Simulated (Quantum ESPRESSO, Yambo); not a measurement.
Two runs on Mg2Ge (Fm-3m).

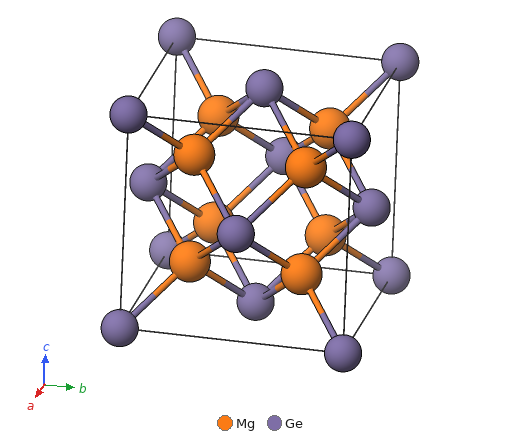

The structure (magnesium orange, germanium purple). Some periodic images of atoms are drawn too.

The database entry behind the starting cell differs from later determinations by our own check (0.1 to 0.3 % short, probably kX units), so it need not match the best structure at ambient conditions.

```
Mg Ge
1.0
     0.00000    3.18900    3.18900
     3.18900    0.00000    3.18900
     3.18900    3.18900    0.00000
Mg Ge
2 1
Cartesian
  1.5945 1.5945 1.5945
  4.7835 4.7835 4.7835
  0.0000 0.0000 0.0000
```

The cell and positions come from the Crystallography Open Database and are kept as given unless a step says otherwise.

The first (Yambo, G0W0 on PBE, norm-conserving files, 4×4×4 mesh, 116 bands, screening to 149.7 eV, Godby-Needs plasmon pole) moved the gap on the mesh from 0.13 eV to 0.43 eV.

Q: What gap does the second give (Yambo, evGW on PBE, norm-conserving files, 4×4×4 mesh, 116 bands, screening to 149.7 eV, Godby-Needs plasmon pole, carried to self-consistency)?

0.53 eV, that is +0.10 eV from the first. Updating W too weakens the screening and widens the gap further.

The 4×4×4 mesh is coarse for this cell, which bears on the long-range parts of exchange and screening.

The many-body steps are scalar-relativistic: spin-orbit coupling is not in them.

Measured cost of this study's runs, whether or not they are used above (PBE, Mg2Ge, 3 atoms, cutoff 116 Ry), all on 4 MPI ranks of Arm Neoverse V2, shared host:

| program | run | k-mesh | bands | runs | wall time |
| --- | --- | --- | --- | --- | --- |
| Quantum ESPRESSO's pw.x | SCF | 6×6×6 | – | 1 | 13 s |
| Quantum ESPRESSO's pw.x | states at fixed density | 4×4×4 | 116 | 1 | 13 s |

Each time is that of one step. Some steps read the files of earlier runs, which need not all be listed here.

[Paths, hosts, dates, memory and timing lines, banners, echoed tables and standing remarks are left out of the program output.]

[Logs are printed without paths, hosts, clocks, repeated set-up lines and the standing remarks that a program may print on its own settings, such as how far it seeks lower states.]

[Runs of the session that timed out or met a known fault of the program may be left out.]

[Hosts, paths, dates, database ids (printed as entryN), source tags and the programs' standing remarks are cut or masked in the printed files.]

[This study's Quantum ESPRESSO runs used version 7.5.]
